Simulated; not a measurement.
**The self-interstitial As_i (6-fold void) in AlAs (F-43m) at charge −3**

Wanted: the geometry of As_i (6-fold void) at charge −3 in AlAs (F-43m), and the states that it brings. We take a cell of 54 host atoms with 1 As put in.

Main program and level: unnamed code; plane-wave PAW DFT, PBE; relaxation and single points of a defect supercell at fixed charge in a uniform background.

## Step 1: The structure

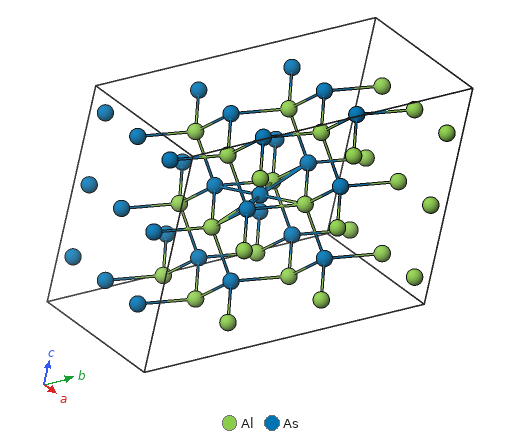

Start, viewed slightly off an axis; aluminium green, arsenic blue. Bonds to atoms that aren't drawn are left out.

The cell holds 55 atoms: 27 Al and 28 As. Cell: a = 12.150 Å, b = 12.150 Å, c = 12.150 Å, α = 60.0°, β = 60.0°, γ = 60.0°. It derives from AlAs (space group F-43m). Nearest the centre at fractional (0.208, 0.208, 0.708): As55 at 0.00 Å, As6 at 2.37 Å, Al23 at 2.37 Å, Al11 at 2.37 Å, As24 at 2.37 Å, As12 at 2.37 Å, Al29 at 2.37 Å, As22 at 3.72 Å. The cell carries charge −3.

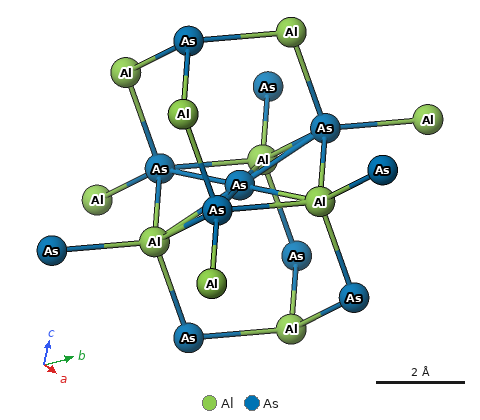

The atoms within 5 Å of the centre.

The host's dielectric constants go in as inputs: 9.51 for the electrons alone, 11.54 with the ions, computed on the host (DFPT, PBEsol, on the r2SCAN cell), and a cell off the functional's own equilibrium shifts the ionic part.

The cell's shortest repeat is 12.2 Å.

## Step 2: Relaxing the atoms, PBE

Random displacements of about 0.05 Å break the site symmetry at the start, so that the relaxation can reach a distorted minimum if there is one. Forces are taken at the zone centre alone. The cell holds 3 electrons more than the neutral one, with a uniform background that keeps it neutral on the whole.

qm3.relax_smeared/input.yaml reads:

```yaml
crystal:
  lattice:
    - [0.0, 8.59147359, 8.59147359]
    - [8.59147359, 0.0, 8.59147359]
    - [8.59147359, 8.59147359, 0.0]
  atoms:
    - { symbol: Al, position: [0.0, 0.0, 0.0] }
    - { symbol: As, position: [0.08333333, 0.08333333, 0.08333333] }
    - { symbol: Al, position: [0.0, 0.0, 0.33333333] }
    - { symbol: As, position: [0.08333333, 0.08333333, 0.41666667] }
    - { symbol: Al, position: [0.0, 0.0, 0.66666667] }
    - { symbol: As, position: [0.08333333, 0.08333333, 0.75] }
    - { symbol: Al, position: [0.0, 0.33333333, 0.0] }
    - { symbol: As, position: [0.08333333, 0.41666667, 0.08333333] }
    - { symbol: Al, position: [0.0, 0.33333333, 0.33333333] }
    - { symbol: As, position: [0.08333333, 0.41666667, 0.41666667] }
    - { symbol: Al, position: [0.0, 0.33333333, 0.66666667] }
    - { symbol: As, position: [0.08333333, 0.41666667, 0.75] }
    - { symbol: Al, position: [0.0, 0.66666667, 0.0] }
    - { symbol: As, position: [0.08333333, 0.75, 0.08333333] }
    - { symbol: Al, position: [0.0, 0.66666667, 0.33333333] }
    - { symbol: As, position: [0.08333333, 0.75, 0.41666667] }
    - { symbol: Al, position: [0.0, 0.66666667, 0.66666667] }
    - { symbol: As, position: [0.08333333, 0.75, 0.75] }
    - { symbol: Al, position: [0.33333333, 0.0, 0.0] }
    - { symbol: As, position: [0.41666667, 0.08333333, 0.08333333] }
    - { symbol: Al, position: [0.33333333, 0.0, 0.33333333] }
    - { symbol: As, position: [0.41666667, 0.08333333, 0.41666667] }
    - { symbol: Al, position: [0.33333333, 0.0, 0.66666667] }
    - { symbol: As, position: [0.41666667, 0.08333333, 0.75] }
    - { symbol: Al, position: [0.33333333, 0.33333333, 0.0] }
    - { symbol: As, position: [0.41666667, 0.41666667, 0.08333333] }
    - { symbol: Al, position: [0.33333333, 0.33333333, 0.33333333] }
    - { symbol: As, position: [0.41666667, 0.41666667, 0.41666667] }
    - { symbol: Al, position: [0.33333333, 0.33333333, 0.66666667] }
    - { symbol: As, position: [0.41666667, 0.41666667, 0.75] }
    - { symbol: Al, position: [0.33333333, 0.66666667, 0.0] }
    - { symbol: As, position: [0.41666667, 0.75, 0.08333333] }
    - { symbol: Al, position: [0.33333333, 0.66666667, 0.33333333] }
    - { symbol: As, position: [0.41666667, 0.75, 0.41666667] }
    - { symbol: Al, position: [0.33333333, 0.66666667, 0.66666667] }
    - { symbol: As, position: [0.41666667, 0.75, 0.75] }
    - { symbol: Al, position: [0.66666667, 0.0, 0.0] }
    - { symbol: As, position: [0.75, 0.08333333, 0.08333333] }
    - { symbol: Al, position: [0.66666667, 0.0, 0.33333333] }
    - { symbol: As, position: [0.75, 0.08333333, 0.41666667] }
    - { symbol: Al, position: [0.66666667, 0.0, 0.66666667] }
    - { symbol: As, position: [0.75, 0.08333333, 0.75] }
    - { symbol: Al, position: [0.66666667, 0.33333333, 0.0] }
    - { symbol: As, position: [0.75, 0.41666667, 0.08333333] }
    - { symbol: Al, position: [0.66666667, 0.33333333, 0.33333333] }
    - { symbol: As, position: [0.75, 0.41666667, 0.41666667] }
    - { symbol: Al, position: [0.66666667, 0.33333333, 0.66666667] }
    - { symbol: As, position: [0.75, 0.41666667, 0.75] }
    - { symbol: Al, position: [0.66666667, 0.66666667, 0.0] }
    - { symbol: As, position: [0.75, 0.75, 0.08333333] }
    - { symbol: Al, position: [0.66666667, 0.66666667, 0.33333333] }
    - { symbol: As, position: [0.75, 0.75, 0.41666667] }
    - { symbol: Al, position: [0.66666667, 0.66666667, 0.66666667] }
    - { symbol: As, position: [0.75, 0.75, 0.75] }
    - { symbol: As, position: [0.208333, 0.208333, 0.708333] }
  host:
    repeats: [3, 3, 3]
    atoms:
      - { symbol: Al, position: [0.0, 0.0, 0.0] }
      - { symbol: As, position: [0.25, 0.25, 0.25] }
total_charge: -3
basis:
  ecutwfc: 420
  xc_grid: 2
hamiltonian:
  xc: pbe
  pseudopotentials: { kind: paw, paw: { folder: soft_1 } }
kpoints:
  mp_grid: { grid: [1, 1, 1] }
scf:
  occupations: { method: fermi_dirac, width: 0.01 }
  max_iter: 60
output:
  forces: true
  charged_corrections:
    epsilon: 9.51
    static_epsilon: 11.54
    defect_position: [0.208333, 0.208333, 0.708333]
relax:
  f_tol: 0.01
  max_steps: 80
  random_displacement: { amplitude: 0.05, seed: 6928 }
checkpoint:
  write: "../qm3.relax_smeared.run"
  compress: false
  write_wavefunctions: true
  write_every: 100000
```

Run with:

```
dft run input.yaml --threads 4 --pin off --max-ram 7536MiB --backend cpu --events-out ev --progress --plain --runs-dir out
```

Numbers of over 12 decimals in the logs are rounded to 6 here.

Log:

```text
[... repeated set-up lines and file paths are left out, and long positions are rounded to six places ...]
Engine: dft, aarch64-unknown-linux-gnu
Pseudopotentials: kind: paw
Pseudopotential: Al, paw, valence charge 3, recommended cutoff 420 eV (normal), soft_1/Al.paw
Pseudopotential: As, paw, valence charge 15, recommended cutoff 420 eV (normal), soft_1/As.paw
Functional definition: PBE
  parameter kappa = 0.804
  parameter beta = 0.066725
  exchange = pbe_x(kappa = kappa, mu = beta*pi^2/3)
  correlation = pbe_c(beta = beta)
Crystal: 55 atoms, lattice volume = 1268.332 Å³
Basis set: ecut = 420 eV, 24933 PW (Γ), exchange–correlation on 180×180×180 points (8 copies of the dense FFT grid, shifted against one another)
Bands: 307, of which v1, the nominal top of the filled ones, is band 252 counted from 1 (251 counted from 0)
Symmetry: 1 space group operations
k-points: 1
Non-local potential: Al, projectors of the file, l = 0: 2, l = 1: 2, l = 2: 1
Non-local potential: As, projectors of the file, l = 0: 2, l = 1: 2, l = 2: 3, l = 3: 1
PAW form: soft (Blöchl's): semilocal exchange-correlation on the pseudo side does not see the compensation charge
PAW one-centre angular grid: Al, 110 points (default); XC on 64 Gauss nodes
PAW one-centre angular grid: As, 590 points (default); XC on 64 Gauss nodes
Initial density: superposition of atomic densities (chi_scale 0.1, normalization cell, long waves kept (reshape's long-wave potential 0.06 eV rms))
Initial wavefunctions: pseudopotential atomic-orbital guess
Functional: x = pbe(κ = 0.804, μ = 0.219515), c = pbe(β = 0.066725)
SCF iter   1: F=—  HF=-150475.733936 eV  |F-HF|=—  |Δ(HF+E_count)|=         —  Δρ=3.92e-2  dr2=1.76e1  ethr=3.10e-3  ⟨swp⟩=6.0  Hψ=1134  notcnv=0  defer=19
preconditioner: auto → Resta (q_TF=auto, 2.339 Å⁻¹)  ε∞=4.7  [insulator: Δε(μ)=0.132 eV  Ē_g=8.139 eV  σ=0.010 eV  W_gap=1.00  n_scr=282 (ndim 8)  ℏωp=15.6 eV  f_vac=0.000  D(μ)=0.55/eV (n_scr^D=0)  ε∞_Penn≈4.7]
SCF iter   2: F=—  HF=-150473.662020 eV  |F-HF|=—  |Δ(HF+E_count)|=    2.07e0  Δρ=2.34e-2  dr2=6.39e0  ethr=3.10e-3  ⟨swp⟩=2.0  Hψ=366  notcnv=0  defer=42
SCF iter   3: F=—  HF=-150472.595751 eV  |F-HF|=—  |Δ(HF+E_count)|=    1.07e0  Δρ=2.58e-3  dr2=1.44e-1  ethr=1.27e-3  ⟨swp⟩=3.0  Hψ=530  notcnv=0  defer=42
SCF iter   4: F=—  HF=-150472.642438 eV  |F-HF|=—  |Δ(HF+E_count)|=   4.67e-2  Δρ=1.20e-3  dr2=2.75e-2  ethr=2.85e-5  ⟨swp⟩=4.0  Hψ=543  notcnv=0  defer=42
SCF iter   5: F=—  HF=-150472.665973 eV  |F-HF|=—  |Δ(HF+E_count)|=   2.35e-2  Δρ=4.83e-4  dr2=1.12e-2  ethr=5.46e-6  ⟨swp⟩=3.0  Hψ=542  notcnv=0  defer=42
SCF iter   6: F=—  HF=-150472.667525 eV  |F-HF|=—  |Δ(HF+E_count)|=   1.55e-3  Δρ=1.86e-4  dr2=1.48e-3  ethr=2.22e-6  ⟨swp⟩=3.0  Hψ=522  notcnv=0  defer=42
SCF iter   7: F=—  HF=-150472.668390 eV  |F-HF|=—  |Δ(HF+E_count)|=   8.65e-4  Δρ=8.01e-5  dr2=3.29e-4  ethr=2.93e-7  ⟨swp⟩=2.0  Hψ=563  notcnv=0  defer=42
SCF iter   8: F=—  HF=-150472.668438 eV  |F-HF|=—  |Δ(HF+E_count)|=   4.80e-5  Δρ=2.85e-5  dr2=1.60e-5  ethr=6.52e-8  ⟨swp⟩=2.0  Hψ=517  notcnv=0  defer=42
SCF iter   9: F=—  HF=-150472.668452 eV  |F-HF|=—  |Δ(HF+E_count)|=   1.41e-5  Δρ=1.01e-5  dr2=2.62e-6  ethr=4.96e-10  ⟨swp⟩=5.0  Hψ=1070  notcnv=0
SCF iter  10: F=-150472.668454 eV  HF=-150472.668454 eV  |F-HF|=1.66e-7  |Δ(HF+E_count)|=   1.82e-6  Δρ=3.97e-6  dr2=4.54e-7  ethr=4.96e-10  ⟨swp⟩=4.0  Hψ=1068  notcnv=0
SCF 1 converged in 10 iterations: F = -150472.668454 eV  dr2 = 4.54e-7
  greatest PAW one-centre occupation: 0.999 electrons in one spin orbital (limit 2), on the As atom at site 54 (counted from 0), in its partial waves of l = 2
relax step   1: F+E_penalty+E_count = -150472.66845437 eV  Δ(F+E_penalty+E_count) = +0.000e0 eV  max|allowed force component| = 3.986e0 eV/Å  Δτ_max = 0.0000 Å  (10 SCF iters, dr2 threshold 2.50e-6 eV, accepted)
[... the SCF cycles and remarks between the steps are left out from here to the last step ...]
relax step   2: F+E_penalty+E_count = -150474.83212821 eV  Δ(F+E_penalty+E_count) = -2.164e0 eV  max|allowed force component| = 1.376e0 eV/Å  Δτ_max = 0.1985 Å  (6 SCF iters, dr2 threshold 1.00e-4 eV, accepted)
relax step   3: F+E_penalty+E_count = -150475.21587427 eV  Δ(F+E_penalty+E_count) = -3.837e-1 eV  max|allowed force component| = 3.208e-1 eV/Å  Δτ_max = 0.2000 Å  (5 SCF iters, dr2 threshold 1.00e-4 eV, accepted)
relax step   4: F+E_penalty+E_count = -150475.30837287 eV  Δ(F+E_penalty+E_count) = -9.250e-2 eV  max|allowed force component| = 1.983e-1 eV/Å  Δτ_max = 0.1296 Å  (6 SCF iters, dr2 threshold 6.43e-6 eV, accepted)
relax step   5: F+E_penalty+E_count = -150475.38036042 eV  Δ(F+E_penalty+E_count) = -7.199e-2 eV  max|allowed force component| = 1.571e-1 eV/Å  Δτ_max = 0.1130 Å  (6 SCF iters, dr2 threshold 2.46e-6 eV, accepted)
relax step   6: F+E_penalty+E_count = -150475.44798896 eV  Δ(F+E_penalty+E_count) = -6.763e-2 eV  max|allowed force component| = 1.263e-1 eV/Å  Δτ_max = 0.2000 Å  (6 SCF iters, dr2 threshold 9.43e-6 eV, accepted)
relax step   7: F+E_penalty+E_count = -150475.49805378 eV  Δ(F+E_penalty+E_count) = -5.006e-2 eV  max|allowed force component| = 2.827e-1 eV/Å  Δτ_max = 0.1785 Å  (6 SCF iters, dr2 threshold 1.00e-5 eV, accepted)
relax step   8: F+E_penalty+E_count = -150475.59271015 eV  Δ(F+E_penalty+E_count) = -9.466e-2 eV  max|allowed force component| = 2.995e-1 eV/Å  Δτ_max = 0.2000 Å  (5 SCF iters, dr2 threshold 5.17e-5 eV, accepted)
relax step   9: F+E_penalty+E_count = -150475.66082204 eV  Δ(F+E_penalty+E_count) = -6.811e-2 eV  max|allowed force component| = 1.337e-1 eV/Å  Δτ_max = 0.1924 Å  (5 SCF iters, dr2 threshold 8.97e-5 eV, accepted)
relax step  10: F+E_penalty+E_count = -150475.67664550 eV  Δ(F+E_penalty+E_count) = -1.582e-2 eV  max|allowed force component| = 9.731e-3 eV/Å  Δτ_max = 0.0625 Å  (6 SCF iters, dr2 threshold 3.57e-6 eV, accepted)
relax step  11: F+E_penalty+E_count = -150475.67664568 eV  Δ(F+E_penalty+E_count) = -1.806e-7 eV  max|allowed force component| = 9.762e-3 eV/Å  Δτ_max = 0.0000 Å  (3 SCF iters, accepted)
relax step  12: F+E_penalty+E_count = -150475.67603823 eV  Δ(F+E_penalty+E_count) = +6.074e-4 eV  max|allowed force component| = 4.491e-2 eV/Å  Δτ_max = 0.0275 Å  (7 SCF iters, rejected (line search))
relax step  13: F+E_penalty+E_count = -150475.67695449 eV  Δ(F+E_penalty+E_count) = -3.088e-4 eV  max|allowed force component| = 1.659e-2 eV/Å  Δτ_max = 0.0118 Å  (6 SCF iters, accepted)
relax step  14: F+E_penalty+E_count = -150475.67707115 eV  Δ(F+E_penalty+E_count) = -1.167e-4 eV  max|allowed force component| = 3.383e-4 eV/Å  Δτ_max = 0.0018 Å  (4 SCF iters, dr2 threshold 2.75e-7 eV, accepted)
iter 1 solved again at ethr=4.78e-11 eV; its pass at ethr=3.10e-3 eV (dr2=2.41e-7 eV) is discarded
SCF iter   1: F=—  HF=-150475.677137 eV  |F-HF|=—  |Δ(HF+E_count)|=         —  Δρ=3.38e-6  dr2=2.40e-7  ethr=4.78e-11  ⟨swp⟩=1.0  Hψ=856  notcnv=0  defer=48
SCF iter   2: F=-150475.677071 eV  HF=-150475.677071 eV  |F-HF|=3.78e-9  |Δ(HF+E_count)|=   6.58e-5  Δρ=1.70e-6  dr2=4.00e-8  ethr=1.98e-11  ⟨swp⟩=3.0  Hψ=942  notcnv=0
SCF 15 converged in 2 iterations: F = -150475.677071 eV  dr2 = 4.00e-8
relax step  15: F+E_penalty+E_count = -150475.67707132 eV  Δ(F+E_penalty+E_count) = -1.650e-7 eV  max|allowed force component| = 3.256e-4 eV/Å  Δτ_max = 0.0000 Å  (2 SCF iters, accepted)
NSCF: frozen V_eff on 1 k-points
the band table was solved once a step of the walk had ended and its energy, with any forces and stress, was formed, with the checks that follow a solve (1154 applications of the Hamiltonian). They found nothing against the state; [...]
SCF converged after 2 iterations
Free energy (F): -150475.677071 eV
Harris-Foulkes:  -150475.677071 eV  (|F-HF|=3.78e-9)
Internal energy: -150475.677071 eV  (E = F + TS)
E sigma→0 (E₀):  -150475.677071 eV
Fermi energy:    7.320111 eV
--- Per-component energies (eV) ---
  E_band       = -7545.469470
  E_kinetic    = 3418.357449
  E_local      = -67491.085829  (includes V_loc(G=0)·N_el)
  E_nonlocal   = -10740.804668
  E_hartree    = 36706.181993
  E_xc         = -3024.126670
  E_vxc        = -2898.702474  (∫ρ·V_xc dr)
  E_paw        = -69055.900026  (= ΣΔE_a)
  E_vpaw       = -3245.599030  (= ΣTr[D̂ρ^β])
  E_aug_tail   = -0.000190  (compensation charges beyond the density's cutoff)
  E_ewald      = -40288.299132
  E_smearing   = -0.000000  (= −TS)
  E_closure    = 0.000000  (closes the sum)
  E_deformation_potential = -37.504910  (in the stress; not in F)
  Σ components = -150475.677071   (vs F -150475.677071, Δ=0.00e0)
--- Forces (eV/Å), atoms counted from 1 ---
  atom   1  Al    -0.00011453    -0.00005890    -0.00002208
  atom   2  As    -0.00005208    -0.00005183    -0.00000718
  [... 3 atoms left out ...]
  atom   6  As    -0.00002340    -0.00008322    -0.00008988
  [... 3 atoms left out ...]
  atom  10  As     0.00016221     0.00021701    -0.00013163
  atom  11  Al     0.00010859     0.00005397    -0.00009856
  atom  12  As     0.00024072    -0.00012034     0.00003456
  [... 9 atoms left out ...]
  atom  22  As     0.00031645     0.00016414    -0.00020588
  atom  23  Al    -0.00008145    -0.00000863    -0.00011109
  atom  24  As     0.00000040     0.00025712     0.00011086
  [... 4 atoms left out ...]
  atom  29  Al     0.00010328     0.00000244     0.00005294
  [... 25 atoms left out ...]
  atom  55  As    -0.00016290    -0.00015480     0.00001097
  max |Σ_I F_I| component: 9.05e-6 eV/Å
--- Charged-cell corrections in eV (Makov–Payne, q = -3.000 e, ε = 11.540) ---
  F (periodic)     = -150475.677071  (uncorrected; the corrections below are reported, never added to it)
  E_corr1          = +1.498260  (monopole, q²α_M/2εL)
  F Makov-Payne    = -150474.178812  (F + E_corr1; no measured alignment; for a localised charge, not one spread in a band: unchecked)
  no potential alignment in this run, which stands beside a crystal: run the host's input off dft write-host-input, and read the two finished runs by dft place-levels (neither reads a slab, a wire or a sheet, whose cell leaves a vacuum)
--- Band table (eV) ---
  k-point 0: bands = ["-28.4814", "-28.4814", "-28.4814", "-28.4734", [... 299 left out ...] "11.8078", "12.0410", "12.0411", "12.0411"]
--- Relaxed structure (15 steps of the walk, 14 accepted, 0 SCFs on fresh bases) ---
  F+E_penalty+E_count = -150475.67707132 eV   max|allowed force component| = 3.256e-4 eV/Å
  atoms:
    - { symbol: Al, position: [-0.003918, -0.003464, 0.003770] }
    - { symbol: As, position: [0.082632, 0.083084, 0.084185] }
    [... 3 atoms left out ...]
    - { symbol: As, position: [0.071313, 0.071764, 0.763377] }
    [... 3 atoms left out ...]
    - { symbol: As, position: [0.071309, 0.426546, 0.408582] }
    - { symbol: Al, position: [0.004557, 0.330535, 0.667355] }
    - { symbol: As, position: [0.071316, 0.426528, 0.763374] }
    [... 9 atoms left out ...]
    - { symbol: As, position: [0.426094, 0.071764, 0.408581] }
    - { symbol: Al, position: [0.330083, 0.005010, 0.667356] }
    - { symbol: As, position: [0.426076, 0.071766, 0.763375] }
    [... 4 atoms left out ...]
    - { symbol: Al, position: [0.330086, 0.330535, 0.667354] }
    [... 25 atoms left out ...]
    - { symbol: As, position: [0.248703, 0.249156, 0.585973] }
```

Elapsed: 3.6 min, on 4 threads of Arm Neoverse N1, shared host; peak memory 1.6 GiB.

The steps of the relaxation:

```tsv
step	energy less that of the first step (eV)	largest force component (eV/Å)
1	0.0000	3.9858
2	-2.1637	1.3756
3	-2.5474	0.3208
4	-2.6399	0.1983
5	-2.7119	0.1571
6	-2.7795	0.1263
7	-2.8296	0.2827
8	-2.9243	0.2995
9	-2.9924	0.1337
10	-3.0082	0.0097
11	-3.0082	0.0098
12	-3.0076	0.0449
13	-3.0085	0.0166
14	-3.0086	0.0003
15	-3.0086	0.0003
```

Relaxation step 12 was tried and not accepted.

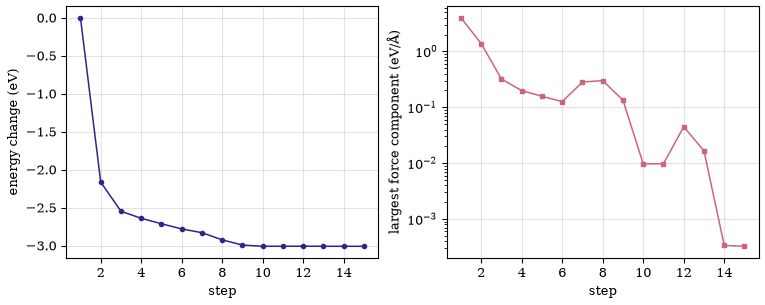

Energy and largest force along the relaxation.

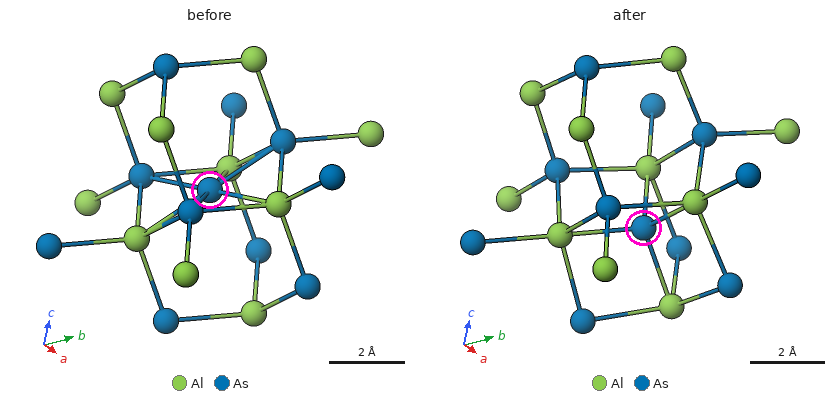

Before and after: the atoms that start within 5 Å of the centre. As55, which moves most, is ringed if it is among them.

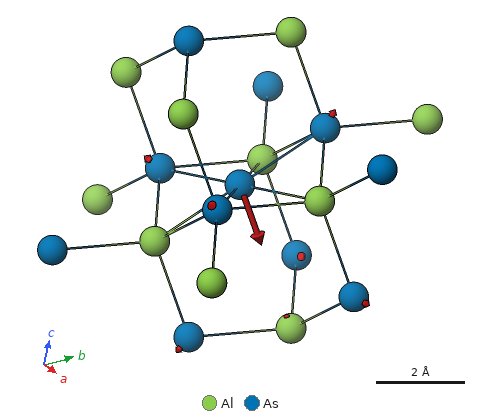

Displacements in the relaxation from the typed sites near the centre, scaled, the mean shift taken out; the longest in the cell stands for 1.22 Å.

The atoms that moved most (Å, from the sites as typed, ahead of the random displacement, the mean shift of all atoms taken out):

```tsv
atom	dx	dy	dz	length
As55	-0.703	-0.703	0.703	1.218
As6	0.013	0.013	-0.197	0.198
As24	0.013	0.197	-0.013	0.198
As12	0.197	0.013	-0.013	0.198
As10	0.013	-0.171	-0.013	0.172
As28	0.013	0.013	0.171	0.172
As22	-0.171	0.013	-0.013	0.172
Al27	0.047	0.046	-0.047	0.081
```

The largest force component ends at 0.0003 eV/Å, within the tolerance of 0.01 eV/Å. The energy fell by 3.01 eV, counted from the randomly displaced start.

Neighbours of As55 at the end:

```tsv
atom	distance (Å)
Al27	2.422
Al29	2.422
Al23	2.422
Al11	2.422
As12	3.048
As24	3.048
As6	3.048
As28	3.048
As22	3.048
As10	3.048
```

(Part 1 of 2 ends here.)

[Logs are printed without paths, hosts, clocks, repeated set-up lines and the standing remarks that a program may print on its own settings, such as how far it seeks lower states.]

[Hosts, paths, dates, database ids (printed as entryN), source tags and the programs' standing remarks are cut or masked in the printed files.]

[A defect's name tells the site on which it was built; relaxed atoms can leave that site.]

[For some hosts the program warned that the k-mesh of the response run may be too coarse for force constants and the static dielectric constant; such warnings are not shown here.]
